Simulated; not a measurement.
# AlGaH (quartet): from Hartree-Fock to the top rungs at scale of all distances = 1.769, 6-31G

Aim: climb from Hartree-Fock through coupled cluster and multireference methods for AlGaH (quartet) at one geometry and basis, and see what each rung misses.

The runs use an electronic-structure code, Gaussian basis; 6-31G, core rule «outside noble gas», up to 19 orbitals frozen.

To be run: UHF; CCSD(T) on ROHF; CCSD(T) on UHF; BCCD(T) on ROHF; CISD; CCSDT(Q) on ROHF; CCSDT(Q) on UHF; CASSCF and MRCISD+Q, 5 electrons in 5 orbitals; CASSCF and NEVPT2, 5 electrons in 5 orbitals; CASSCF and MRCISD+Q, 7 electrons in 9 orbitals; CASSCF and NEVPT4(SD), 7 electrons in 9 orbitals; CASSCF and NEVPT2, 7 electrons in 9 orbitals; Full CI; Full CI in the symmetry of the determinant.

12 further runs of the same task are left out: 9 that didn't finish, 3 set aside as unsound or not needed.

### 1 What is computed

The geometry derives from a PBE0/def2-TZVP stationary point (not a proven minimum). All distances are scaled together. No spin-orbit coupling is included. The filled d shell of Ga may be among the frozen orbitals whatever the setting's name suggests; the logs give the count.

3 atoms, charge 0, spin multiplicity 4.

Atoms are counted from 1 here; the program's logs count them from 0.

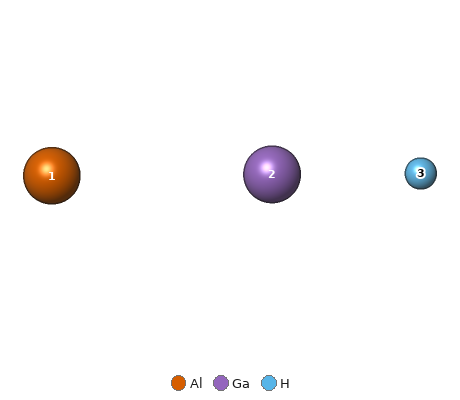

The structure; aluminium orange, gallium purple, hydrogen blue; atoms are numbered from 1 in the order of the file.

Coordinates:

```xyz
3

Al    0.00000    0.00000    3.64149
Ga    0.00000    0.00000   -0.44207
H     0.00000    0.00000   -3.19941
```

In the tables R marks a restricted open-shell determinant and U an unrestricted one; 'pair' is the active space of 5 electrons in 5 orbitals; 'valence' is the active space of 7 electrons in 9 orbitals; energies count from the table's Hartree-Fock row.

### 2 UHF

Input file in.yaml:

```yaml
crystal:
  periodic: [false, false, false]
  atoms:
    - {symbol: Al, position_ang: [0.000000, 0.000000, 3.641486]}
    - {symbol: Ga, position_ang: [0.000000, 0.000000, -0.442073]}
    - {symbol: H, position_ang: [0.000000, 0.000000, -3.199413]}
basis:
  gaussian: {orbitals: 6-31G}
magnetization: {spin_polarized: true, initial_magnetization: 3}
hamiltonian: {xc: hf}
output: {orbitals: {seedname: orbitals}}
```

Run with:

```bash
$ dft run in.yaml --threads 1 --pin off --events-out ev --progress --plain --max-ram 2393MiB
```

Output:

```text
Functional definition: HF
  name "HF"
  cite "Fock, Z. Phys. 61, 126 (1930) doi:10.1007/BF01340294"
  parent pbe
  exchange = exact_x
  correlation = 0
423 factors; integrals over basis functions are off by at most 5.0e-4 eV
mean field evaluation 1: about -58918.4175 eV, gradient 4.6e0 eV
mean field evaluation 2: about -58918.4267 eV, gradient 4.6e0 eV
mean field evaluation 4: about -58919.0929 eV, gradient 1.4e0 eV
mean field evaluation 8: about -58919.4717 eV, gradient 5.2e-1 eV
mean field evaluation 16: about -58917.9561 eV, gradient 5.4e0 eV
mean field evaluation 32: about -58919.4566 eV, gradient 9.1e-2 eV
mean field evaluation 64: about -58919.3062 eV, gradient 2.4e-1 eV
mean field evaluation 96: about -58918.1401 eV, gradient 1.5e0 eV
mean field evaluation 128: about -58919.3393 eV, gradient 1.0e0 eV
mean field evaluation 160: about -58916.6618 eV, gradient 4.8e0 eV
mean field evaluation 192: about -58918.3797 eV, gradient 2.1e0 eV
mean field evaluation 224: about -58919.4032 eV, gradient 1.1e0 eV
mean field evaluation 256: about -58917.6021 eV, gradient 2.7e0 eV
mean field evaluation 288: about -58912.4944 eV, gradient 6.6e0 eV
mean field -58919.50035159 eV, -2165.2517008491 hartree, gradient 6.8e-6 eV, S^2 3.753751; 7 other end points of the search recorded, 0 dependent functions left out
reference -58919.50035159 eV, -2165.2517008491 hartree; 24, 21 occupied and 20, 23 virtual orbitals, 423 factors
Total energy: -58919.50035159 eV, -2165.2517008491 hartree
```

Run time: 2.2 s. Hardware: 1 thread of Arm Neoverse V2, shared host.

From the report: ⟨S²⟩ of the determinant 3.754 (pure quartet: 3.75).

### 3 CCSD(T) on ROHF

in.yaml: that of step 2 with these lines changed.

```diff
@@ -8,4 +8,3 @@
   gaussian: {orbitals: 6-31G}
-magnetization: {spin_polarized: true, initial_magnetization: 3}
-hamiltonian: {xc: hf}
-output: {orbitals: {seedname: orbitals}}
+magnetization: {spin_polarized: false, initial_magnetization: 3}
+correlation: {method: ccsd_t, electrons: outside_noble_gas}
```

Launched as before.

Output (excerpt; [...] marks lines left out):

```text
Functional definition: HF
  name "HF"
  cite "Fock, Z. Phys. 61, 126 (1930) doi:10.1007/BF01340294"
  parent pbe
[...]
423 factors; integrals over basis functions are off by at most 5.0e-4 eV
[...]
mean field -58919.47827570 eV, -2165.2508895752 hartree, gradient 2.0e-6 eV, S^2 3.750000; 26 other end points of the search recorded, 0 dependent functions left out
[...]
determinant -58919.47827570 eV, -2165.2508895752 hartree, with singles and doubles -58921.20807982 eV, -2165.3144587040 hartree
determinant -58919.38874427 eV, -2165.2475993558 hartree, with singles and doubles -58921.06812061 eV, -2165.3093152980 hartree
determinant -58919.29166497 eV, -2165.2440317574 hartree, with singles and doubles -58920.94537655 eV, -2165.3048045371 hartree
determinant -58918.99135303 eV, -2165.2329954972 hartree, with singles and doubles -58920.87672036 eV, -2165.3022814684 hartree
[...]
determinant -58919.38874427 eV, -2165.2475993558 hartree, with singles and doubles -58921.07464346 eV, -2165.3095550083 hartree
determinant -58919.29166497 eV, -2165.2440317574 hartree, with singles and doubles -58920.94560742 eV, -2165.3048130212 hartree
determinant -58918.99135303 eV, -2165.2329954972 hartree, with singles and doubles -58921.02208374 eV, -2165.3076234743 hartree
determinant -58918.45627442 eV, -2165.2133317209 hartree, with singles and doubles -58920.96605906 eV, -2165.3055646051 hartree
[...]
19 core orbitals not correlated: weight in the atoms' cores, before any rotation towards them, 1.000 or more for the frozen orbitals, at most 0.000 for the correlated occupied ones
reference -58919.47827570 eV, -2165.2508895752 hartree; 5, 2 occupied and 20, 23 virtual orbitals, 423 factors
second order -1.02491789 eV of doubles, -0.01542377 eV of singles
cycle   1  -1.72917509 eV  change    1.5e-6 eV  update   4.0e-6
perturbative correction -0.02085455 eV, -0.0007663907 hartree
Total energy: -58921.22830535 eV, -2165.3152019785 hartree
```

Wall time 9.5 s (1 thread of Arm Neoverse V2, shared host).

From the report: correlation -1.7500 eV; T1 0.042; largest double amplitude 0.15.

### 4 CCSD(T) on UHF

in.yaml: that of step 3 with these lines changed.

```diff
@@ -8,3 +8,3 @@
   gaussian: {orbitals: 6-31G}
-magnetization: {spin_polarized: false, initial_magnetization: 3}
+magnetization: {spin_polarized: true, initial_magnetization: 3}
 correlation: {method: ccsd_t, electrons: outside_noble_gas}
```

The command is unchanged.

Output (excerpt; [...] marks lines left out):

```text
Functional definition: HF
  name "HF"
  cite "Fock, Z. Phys. 61, 126 (1930) doi:10.1007/BF01340294"
  parent pbe
[...]
423 factors; integrals over basis functions are off by at most 5.0e-4 eV
[...]
mean field -58919.50035159 eV, -2165.2517008491 hartree, gradient 2.6e-6 eV, S^2 3.753751; 29 other end points of the search recorded, 0 dependent functions left out
determinant -58919.50035159 eV, -2165.2517008491 hartree, with singles and doubles -58921.20744430 eV, -2165.3144353491 hartree
determinant -58919.41485709 eV, -2165.2485589843 hartree, with singles and doubles -58921.06922334 eV, -2165.3093558225 hartree
determinant -58919.31663095 eV, -2165.2449492403 hartree, with singles and doubles -58920.94558314 eV, -2165.3048121292 hartree
determinant -58919.02492052 eV, -2165.2342290795 hartree, with singles and doubles -58920.88044608 eV, -2165.3024183861 hartree
[...]
determinant -58919.41485709 eV, -2165.2485589843 hartree, with singles and doubles -58921.07517676 eV, -2165.3095746067 hartree
determinant -58919.31663095 eV, -2165.2449492403 hartree, with singles and doubles -58920.94608866 eV, -2165.3048307067 hartree
determinant -58919.02492052 eV, -2165.2342290795 hartree, with singles and doubles -58921.02089930 eV, -2165.3075799467 hartree
determinant -58918.49369921 eV, -2165.2147070565 hartree, with singles and doubles -58920.96468870 eV, -2165.3055142454 hartree
19 core orbitals not correlated: weight in the atoms' cores, before any rotation towards them, 1.000 or more for the frozen orbitals, at most 0.000 for the correlated occupied ones
reference -58919.50035159 eV, -2165.2517008491 hartree; 5, 2 occupied and 20, 23 virtual orbitals, 423 factors
second order -1.01785441 eV of doubles, -0.00000000 eV of singles
cycle   1  -1.70727127 eV  change    2.7e-6 eV  update   4.5e-6
perturbative correction -0.02093887 eV, -0.0007694895 hartree
Total energy: -58921.22856173 eV, -2165.3152114003 hartree
```

Run time: 13 s. Hardware: 1 thread of Arm Neoverse V2, shared host.

From the report: ⟨S²⟩ of the determinant 3.754 (pure quartet: 3.75); correlation -1.7282 eV; T1 0.040; largest double amplitude 0.14.

### 5 BCCD(T) on ROHF

in.yaml: that of step 4 with these lines changed.

```diff
@@ -8,3 +8,3 @@
   gaussian: {orbitals: 6-31G}
-magnetization: {spin_polarized: true, initial_magnetization: 3}
-correlation: {method: ccsd_t, electrons: outside_noble_gas}
+magnetization: {spin_polarized: false, initial_magnetization: 3}
+correlation: {method: bccd_t, electrons: outside_noble_gas}
```

Launched as before.

Output (excerpt; [...] marks lines left out):

```text
Functional definition: HF
  name "HF"
  cite "Fock, Z. Phys. 61, 126 (1930) doi:10.1007/BF01340294"
  parent pbe
[...]
423 factors; integrals over basis functions are off by at most 5.0e-4 eV
[...]
mean field -58919.47827570 eV, -2165.2508895752 hartree, gradient 2.0e-6 eV, S^2 3.750000; 26 other end points of the search recorded, 0 dependent functions left out
[...]
determinant -58919.47827570 eV, -2165.2508895752 hartree, with singles and doubles -58921.20807982 eV, -2165.3144587040 hartree
determinant -58919.38874427 eV, -2165.2475993558 hartree, with singles and doubles -58921.06812061 eV, -2165.3093152980 hartree
determinant -58919.29166497 eV, -2165.2440317574 hartree, with singles and doubles -58920.94537655 eV, -2165.3048045371 hartree
determinant -58918.99135303 eV, -2165.2329954972 hartree, with singles and doubles -58920.87672036 eV, -2165.3022814684 hartree
[...]
determinant -58919.29166497 eV, -2165.2440317574 hartree, with singles and doubles -58920.94560742 eV, -2165.3048130212 hartree
determinant -58918.99135303 eV, -2165.2329954972 hartree, with singles and doubles -58921.02208374 eV, -2165.3076234743 hartree
determinant -58918.45627442 eV, -2165.2133317209 hartree, with singles and doubles -58920.96605906 eV, -2165.3055646051 hartree
[...]
19 core orbitals not correlated: weight in the atoms' cores, before any rotation towards them, 1.000 or more for the frozen orbitals, at most 0.000 for the correlated occupied ones
reference -58919.47827570 eV, -2165.2508895752 hartree; 5, 2 occupied and 20, 23 virtual orbitals, 423 factors
second order -1.02491789 eV of doubles, -0.01542377 eV of singles
cycle   1  -1.73539876 eV  change   -6.2e-3 eV  update   1.5e-2
[...]
cycle  14  -1.72685563 eV  change   -2.7e-6 eV  update   4.2e-6
perturbative correction -0.02357616 eV, -0.0008664078 hartree
Total energy: -58921.22870748 eV, -2165.3152167567 hartree
```

It took 11 s on 1 thread of Arm Neoverse V2, shared host.

From the report: correlation -1.7504 eV; largest double amplitude 0.15.

### 6 CISD

in.yaml: that of step 5 with these lines changed.

```diff
@@ -9,2 +9,2 @@
 magnetization: {spin_polarized: false, initial_magnetization: 3}
-correlation: {method: bccd_t, electrons: outside_noble_gas}
+correlation: {active_space: {ras: {orbitals: [2, 3, 20], electrons: 7, max_holes: 2, max_particles: 2}, fixed_orbitals: true}}
```

The command is unchanged.

Output (excerpt; [...] marks lines left out):

```text
Functional definition: HF
  name "HF"
  cite "Fock, Z. Phys. 61, 126 (1930) doi:10.1007/BF01340294"
  parent pbe
[...]
423 factors; integrals over basis functions are off by at most 5.0e-4 eV
[...]
mean field -58919.47827570 eV, -2165.2508895752 hartree, gradient 2.0e-6 eV, S^2 3.750000; 18 other end points of the search recorded, 0 dependent functions left out
reference -58919.47827570 eV, -2165.2508895752 hartree; 24, 21 occupied and 20, 23 virtual orbitals, 423 factors
state -58921.12010719 eV, -2165.3112257697 hartree
Total energy: -58921.12010719 eV, -2165.3112257697 hartree
```

Wall time 3.4 s (1 thread of Arm Neoverse V2, shared host).

From the report: 6,738 determinants.

### 7 CCSDT(Q) on ROHF

in.yaml: that of step 6 with these lines changed.

```diff
@@ -9,2 +9,2 @@
 magnetization: {spin_polarized: false, initial_magnetization: 3}
-correlation: {active_space: {ras: {orbitals: [2, 3, 20], electrons: 7, max_holes: 2, max_particles: 2}, fixed_orbitals: true}}
+correlation: {method: ccsdt_q, electrons: outside_noble_gas}
```

Same command.

Output (excerpt; [...] marks lines left out):

```text
Functional definition: HF
  name "HF"
  cite "Fock, Z. Phys. 61, 126 (1930) doi:10.1007/BF01340294"
  parent pbe
[...]
711 factors; integrals over basis functions are off by at most 1.3e-7 eV
[...]
mean field -58919.47854505 eV, -2165.2508994735 hartree, gradient 9.6e-7 eV, S^2 3.750000; 25 other end points of the search recorded, 0 dependent functions left out
[...]
determinant -58919.47854505 eV, -2165.2508994735 hartree, with singles and doubles -58921.20840232 eV, -2165.3144705558 hartree
determinant -58919.38904659 eV, -2165.2476104661 hartree, with singles and doubles -58921.06850713 eV, -2165.3093295024 hartree
determinant -58919.29198299 eV, -2165.2440434444 hartree, with singles and doubles -58920.94576760 eV, -2165.3048189077 hartree
determinant -58918.99144001 eV, -2165.2329986937 hartree, with singles and doubles -58920.87691406 eV, -2165.3022885869 hartree
[...]
determinant -58919.29198299 eV, -2165.2440434444 hartree, with singles and doubles -58920.94598425 eV, -2165.3048268697 hartree
determinant -58918.99144001 eV, -2165.2329986937 hartree, with singles and doubles -58921.02236116 eV, -2165.3076336693 hartree
determinant -58918.45659554 eV, -2165.2133435219 hartree, with singles and doubles -58920.96647120 eV, -2165.3055797512 hartree
19 core orbitals not correlated: weight in the atoms' cores, before any rotation towards them, 1.000 or more for the frozen orbitals, at most 0.000 for the correlated occupied ones
reference -58919.47854505 eV, -2165.2508994735 hartree; 5, 2 occupied and 20, 23 virtual orbitals, 711 factors
second order -1.02496894 eV of doubles, -0.01542201 eV of singles
cycle   1  -1.42513925 eV  change   -3.8e-1 eV  update   8.0e-2
[...]
cycle  23  -1.77174362 eV  change    6.6e-9 eV  update   7.8e-7
perturbative correction -0.00111638 eV, -0.0000410263 hartree
Total energy: -58921.25140505 eV, -2165.3160508770 hartree
```

Run time: 15 s. Hardware: 1 thread of Arm Neoverse V2, shared host.

From the report: correlation -1.7729 eV; T1 0.058; largest double amplitude 0.23.

### 8 CCSDT(Q) on UHF

in.yaml: that of step 7 with these lines changed.

```diff
@@ -8,3 +8,3 @@
   gaussian: {orbitals: 6-31G}
-magnetization: {spin_polarized: false, initial_magnetization: 3}
+magnetization: {spin_polarized: true, initial_magnetization: 3}
 correlation: {method: ccsdt_q, electrons: outside_noble_gas}
```

Same command.

Output (excerpt; [...] marks lines left out):

```text
Functional definition: HF
  name "HF"
  cite "Fock, Z. Phys. 61, 126 (1930) doi:10.1007/BF01340294"
  parent pbe
[...]
711 factors; integrals over basis functions are off by at most 1.3e-7 eV
[...]
mean field -58919.50061870 eV, -2165.2517106654 hartree, gradient 6.8e-6 eV, S^2 3.753750; 26 other end points of the search recorded, 0 dependent functions left out
determinant -58919.50061870 eV, -2165.2517106654 hartree, with singles and doubles -58921.20801193 eV, -2165.3144562092 hartree
determinant -58919.41516100 eV, -2165.2485701526 hartree, with singles and doubles -58921.06950982 eV, -2165.3093663505 hartree
determinant -58919.31695047 eV, -2165.2449609823 hartree, with singles and doubles -58920.94627368 eV, -2165.3048375058 hartree
determinant -58919.02500519 eV, -2165.2342321910 hartree, with singles and doubles -58920.88103227 eV, -2165.3024399282 hartree
[...]
determinant -58919.31695047 eV, -2165.2449609823 hartree, with singles and doubles -58920.94646571 eV, -2165.3048445629 hartree
determinant -58919.02500519 eV, -2165.2342321910 hartree, with singles and doubles -58921.02117764 eV, -2165.3075901755 hartree
determinant -58918.49402423 eV, -2165.2147190009 hartree, with singles and doubles -58920.96509342 eV, -2165.3055291188 hartree
19 core orbitals not correlated: weight in the atoms' cores, before any rotation towards them, 1.000 or more for the frozen orbitals, at most 0.000 for the correlated occupied ones
reference -58919.50061870 eV, -2165.2517106654 hartree; 5, 2 occupied and 20, 23 virtual orbitals, 711 factors
second order -1.01790612 eV of doubles, -0.00000000 eV of singles
cycle   1  -1.40207688 eV  change   -3.8e-1 eV  update   8.0e-2
[...]
cycle  23  -1.75000407 eV  change    1.6e-7 eV  update   6.7e-7
perturbative correction -0.00118223 eV, -0.0000434461 hartree
Total energy: -58921.25180500 eV, -2165.3160655748 hartree
```

It took 17 s on 1 thread of Arm Neoverse V2, shared host.

From the report: ⟨S²⟩ of the determinant 3.754 (pure quartet: 3.75); correlation -1.7512 eV; T1 0.057; largest double amplitude 0.23.

### 9 CASSCF and MRCISD+Q, 5 electrons in 5 orbitals

in.yaml: that of step 8 with these lines changed.

```diff
@@ -8,3 +8,3 @@
   gaussian: {orbitals: 6-31G}
-magnetization: {spin_polarized: true, initial_magnetization: 3}
-correlation: {method: ccsdt_q, electrons: outside_noble_gas}
+magnetization: {spin_polarized: false, initial_magnetization: 3}
+correlation: {method: fic_mrcisd_q, electrons: outside_noble_gas, active_space: {window: {electrons: 5, orbitals: 5}}}
```

Launched as before.

Output (excerpt; [...] marks lines left out):

```text
Functional definition: HF
  name "HF"
  cite "Fock, Z. Phys. 61, 126 (1930) doi:10.1007/BF01340294"
  parent pbe
[...]
423 factors; integrals over basis functions are off by at most 5.0e-4 eV
[...]
mean field -58919.47827570 eV, -2165.2508895752 hartree, gradient 2.0e-6 eV, S^2 3.750000; 18 other end points of the search recorded, 0 dependent functions left out
reference -58919.47827570 eV, -2165.2508895752 hartree; 24, 21 occupied and 20, 23 virtual orbitals, 423 factors
state -58919.82414430 eV, -2165.2636000120 hartree
contracted CI cycle   1: correlation 0.00000000 eV, 0.0000000000 hartree, residual 5.48e0 eV
contracted CI cycle   2: correlation -1.21304130 eV, -0.0445784455 hartree, residual 1.80e0 eV
contracted CI cycle   3: correlation -1.29899016 eV, -0.0477370079 hartree, residual 5.80e-1 eV
contracted CI cycle   4: correlation -1.31145165 eV, -0.0481949593 hartree, residual 3.09e-1 eV
contracted CI cycle   5: correlation -1.31669638 eV, -0.0483876995 hartree, residual 2.34e-1 eV
contracted CI cycle   6: correlation -1.31986454 eV, -0.0485041272 hartree, residual 1.73e-1 eV
contracted CI cycle   7: correlation -1.32106855 eV, -0.0485483737 hartree, residual 8.29e-2 eV
contracted CI cycle   8: correlation -1.32127415 eV, -0.0485559293 hartree, residual 3.33e-2 eV
contracted CI cycle   9: correlation -1.32131127 eV, -0.0485572935 hartree, residual 1.37e-2 eV
contracted CI cycle  10: correlation -1.32131987 eV, -0.0485576094 hartree, residual 6.91e-3 eV
contracted CI cycle  11: correlation -1.32132142 eV, -0.0485576667 hartree, residual 2.50e-3 eV
contracted CI cycle  12: correlation -1.32132160 eV, -0.0485576731 hartree, residual 8.74e-4 eV
state -58919.82414430 eV, -2165.2636000120 hartree; corrected -58921.26459183 eV, -2165.3165354821 hartree
Total energy: -58921.26459183 eV, -2165.3165354821 hartree
```

It took 8.5 s on 1 thread of Arm Neoverse V2, shared host.

From the report: 12 determinants; active occupations 1.95, 1.00, 1.00, 1.00, 0.05.

### 10 CASSCF and NEVPT2, 5 electrons in 5 orbitals

in.yaml: that of step 9 with these lines changed.

```diff
@@ -9,2 +9,2 @@
 magnetization: {spin_polarized: false, initial_magnetization: 3}
-correlation: {method: fic_mrcisd_q, electrons: outside_noble_gas, active_space: {window: {electrons: 5, orbitals: 5}}}
+correlation: {method: sc_nevpt2, electrons: outside_noble_gas, active_space: {window: {electrons: 5, orbitals: 5}}}
```

Launched as before.

Output (excerpt; [...] marks lines left out):

```text
Functional definition: HF
  name "HF"
  cite "Fock, Z. Phys. 61, 126 (1930) doi:10.1007/BF01340294"
  parent pbe
[...]
423 factors; integrals over basis functions are off by at most 5.0e-4 eV
[...]
mean field -58919.47827570 eV, -2165.2508895752 hartree, gradient 2.0e-6 eV, S^2 3.750000; 18 other end points of the search recorded, 0 dependent functions left out
reference -58919.47827570 eV, -2165.2508895752 hartree; 24, 21 occupied and 20, 23 virtual orbitals, 423 factors
state -58919.82414430 eV, -2165.2636000120 hartree
state -58919.82414430 eV, -2165.2636000120 hartree; corrected -58920.59730698 eV, -2165.2920132162 hartree
Total energy: -58920.59730698 eV, -2165.2920132162 hartree
```

Run time: 8.5 s. Hardware: 1 thread of Arm Neoverse V2, shared host.

From the report: 12 determinants; active occupations 1.95, 1.00, 1.00, 1.00, 0.05.

(Part 1 of 2 ends here.)
